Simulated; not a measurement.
# Al₂H₂+ (doublet): the correlation ladder, 6-31G, part 2 of 2

Gaussian basis; 6-31G, core rule «outside noble gas», up to 10 orbitals frozen. Earlier steps stand in the parts before.

### Step 13. CASSCF and NEVPT2, 7 electrons in 10 orbitals

in.yaml reads:

```yaml
crystal:
  periodic: [false, false, false]
  atoms:
    - {symbol: Al, position_ang: [0.000000, 0.000000, -1.200958]}
    - {symbol: Al, position_ang: [0.000000, 0.000000, 1.344142]}
    - {symbol: H, position_ang: [0.000000, 1.418400, -1.916458]}
    - {symbol: H, position_ang: [0.000000, -1.418400, -1.916458]}
basis:
  gaussian: {orbitals: 6-31G}
total_charge: 1
magnetization: {spin_polarized: false, initial_magnetization: 1}
correlation: {method: sc_nevpt2, electrons: outside_noble_gas, active_space: {window: {electrons: 7, orbitals: 10}, shells: [{species: Al, l: s, shell: 3}, {species: Al, l: p, shell: 3}, {species: H, l: s, shell: 1}]}}
```

Command:

```bash
> dft run in.yaml --threads 1 --pin off --events-out ev --progress --plain --max-ram 2393MiB
```

What it wrote:

```text
Functional definition: HF
  name "HF"
  cite "Fock, Z. Phys. 61, 126 (1930) doi:10.1007/BF01340294"
  parent pbe
  exchange = exact_x
  correlation = 0
610 factors; integrals over basis functions are off by at most 1.4e-7 eV
mean field evaluation 1: about -13187.1639 eV, gradient 7.6e0 eV
mean field evaluation 2: about -13187.1666 eV, gradient 7.6e0 eV
mean field evaluation 4: about -13188.0028 eV, gradient 9.8e-1 eV
mean field evaluation 8: about -13188.0524 eV, gradient 2.0e-3 eV
mean field evaluation 16: about -13187.9331 eV, gradient 1.1e0 eV
mean field -13188.05244839 eV, -484.6519882953 hartree, gradient 5.4e-6 eV, S^2 0.750000; 2 other end points of the search recorded, 0 dependent functions left out
reference -13188.05244839 eV, -484.6519882953 hartree; 14, 13 occupied and 16, 17 virtual orbitals, 610 factors
state -13189.86558161 eV, -484.7186197121 hartree
state -13189.86558161 eV, -484.7186197121 hartree; corrected -13190.10187035 eV, -484.7273031630 hartree
Total energy: -13190.10187035 eV, -484.7273031630 hartree
Checks for a lower state left out: starts, orbital_swaps
```

Run time: 2.6 s. Hardware: 1 thread of Arm Neoverse V2, shared host.

From the report: 6,300 determinants; active occupations 1.97, 1.96, 1.92, 0.99, 0.04, 0.04, 0.03, 0.02, 0.02, 0.01.

### Step 14. Full CI

Changes to in.yaml since step 13:

```diff
@@ -11,2 +11,2 @@
 magnetization: {spin_polarized: false, initial_magnetization: 1}
-correlation: {method: sc_nevpt2, electrons: outside_noble_gas, active_space: {window: {electrons: 7, orbitals: 10}, shells: [{species: Al, l: s, shell: 3}, {species: Al, l: p, shell: 3}, {species: H, l: s, shell: 1}]}}
+correlation: {method: fci, electrons: outside_noble_gas}
```

Launched as before.

What it wrote:

```text
Functional definition: HF
  name "HF"
  cite "Fock, Z. Phys. 61, 126 (1930) doi:10.1007/BF01340294"
  parent pbe
  exchange = exact_x
  correlation = 0
610 factors; integrals over basis functions are off by at most 1.4e-7 eV
mean field evaluation 1: about -13187.1639 eV, gradient 7.6e0 eV
mean field evaluation 2: about -13187.1666 eV, gradient 7.6e0 eV
mean field evaluation 4: about -13188.0028 eV, gradient 9.8e-1 eV
mean field evaluation 8: about -13188.0524 eV, gradient 2.0e-3 eV
mean field evaluation 16: about -13187.9331 eV, gradient 1.1e0 eV
mean field -13188.05244839 eV, -484.6519882953 hartree, gradient 5.4e-6 eV, S^2 0.750000; 2 other end points of the search recorded, 0 dependent functions left out
10 core orbitals not correlated: weight in the atoms' cores, before any rotation towards them, 1.000 or more for the frozen orbitals, at most 0.000 for the correlated occupied ones
reference -13188.05244839 eV, -484.6519882953 hartree; 4, 3 occupied and 16, 17 virtual orbitals, 610 factors
state -13190.20482805 eV, -484.7310867888 hartree
Total energy: -13190.20482805 eV, -484.7310867888 hartree
```

Wall time 9.5 s (1 thread of Arm Neoverse V2, shared host).

From the report: 1,390,850 determinants, symmetry A1.

### Step 15. How many determinants matter

Natural occupations of the FCI state about the gap (report; correlated orbitals 1 to 10): 1.965, 1.955, 1.918, 0.990, 0.038, 0.038, 0.034, 0.020, 0.017, 0.009. The count of effectively unpaired electrons, Σ n²(2 − n)², is 1.06; a single determinant of this spin has 1.

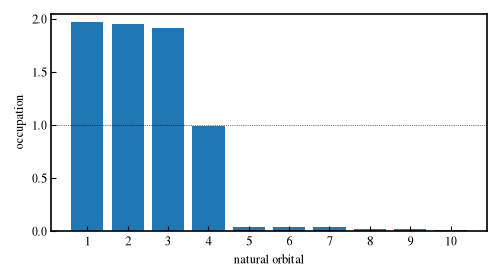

Natural occupations of the FCI state.

### Step 16. All levels against the top one

The yardstick is full CI for this spin, exact in this basis with these frozen cores. Rows without a time come out of other runs: HF, MP2 and CCSD of CCSD(T), CCSDT of CCSDT(Q), CASSCF and MRCISD of the multireference runs.

Differences are taken before rounding.

```tsv
method	energy from the lowest RHF (meV)	from FCI (meV)	time
RHF	0.0	+2152.4	
UHF	-81.2	+2071.2	
RMP2	-1391.0	+761.5	
UMP2	-1409.9	+742.5	
CISD	-1999.9	+152.5	0.48 s
RCCSD	-2104.3	+48.2	
UCCSD	-2108.5	+43.9	
RCCSD(T)	-2135.9	+16.5	0.51 s
UCCSD(T)	-2136.7	+15.7	0.51 s
BCCD(T)	-2137.3	+15.2	0.6 s
RCCSDT	-2150.5	+2.0	
UCCSDT	-2150.7	+1.7	
CISDTQ	-2148.7	+3.7	2.3 s
RCCSDT(Q)	-2151.8	+0.6	2.3 s
UCCSDT(Q)	-2152.0	+0.5	2.2 s
RCCSDTQ	-2152.4	0.0	15 s
UCCSDTQ	-2152.5	-0.1	15 s
CASSCF valence	-1813.2	+339.2	
NEVPT2 valence	-2049.5	+103.0	2.6 s
MRCISD valence	-2144.0	+8.5	
MRCISD+Q valence	-2147.7	+4.8	4.5 s
FCI	-2152.4	0	9.5 s
```

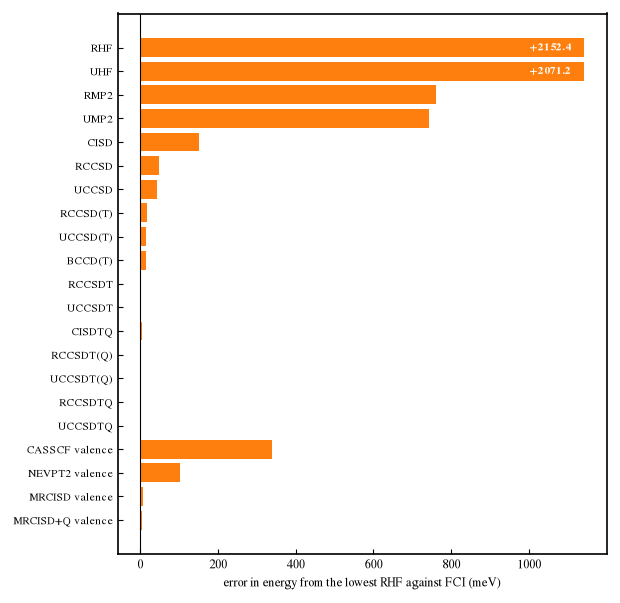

How far each level lands from FCI. Bars with a number in them are cut short.

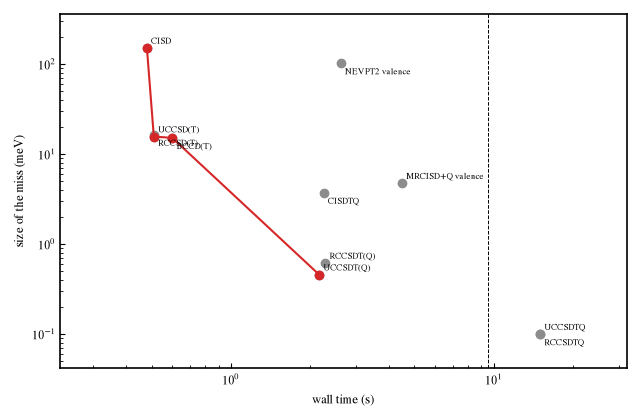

Accuracy for the time spent; red marks the levels that beat every quicker one drawn (of those quicker than the yardstick), and the dashed line is the time of FCI. Misses under 0.1 meV are drawn at that value. Times are from a shared host.

### Step 17. Outcome

What follows sums up all 2 parts.

```
                         quantity                                                                                                                          value
         FCI below the RHF energy                                                                                                                     -2.1524 eV
                    RMP2 from FCI                                                                                                                     +761.5 meV
                    UMP2 from FCI                                                                                                                     +742.5 meV
                   RCCSD from FCI                                                                                                                      +48.2 meV
                RCCSD(T) from FCI                                                                                                                      +16.5 meV
                UCCSD(T) from FCI                                                                                                                      +15.7 meV
               RCCSDT(Q) from FCI                                                                                                                       +0.6 meV
               UCCSDT(Q) from FCI                                                                                                                       +0.5 meV
          NEVPT2 valence from FCI                                                                                                                     +103.0 meV
        MRCISD+Q valence from FCI                                                                                                                       +4.8 meV
levels within 1 kcal/mol (43 meV)  RCCSD(T), UCCSD(T), BCCD(T), RCCSDT, UCCSDT, CISDTQ, RCCSDT(Q), UCCSDT(Q), RCCSDTQ, UCCSDTQ, MRCISD valence, MRCISD+Q valence
                    T1 diagnostic                                                                                                                          0.035
   effectively unpaired electrons                                                                                                                           1.06
```

What this shows: RCCSD(T) misses by +16.5 meV, 0.8 % of the correlation energy. One determinant dominates. Of the multireference levels listed MRCISD+Q valence comes nearest in total energy (+4.8 meV), which doesn't show that its space is the better one. These misses are within one basis, not against nature; the frozen cores of restricted and unrestricted runs differ, which can shift their rows.

UCCSDT(Q) reaches 0.5 meV from the reference in 2.2 s, where FCI took 9.5 s; the quickest level in the cost chart, CISD, takes 0.48 s and misses by 152.5 meV.
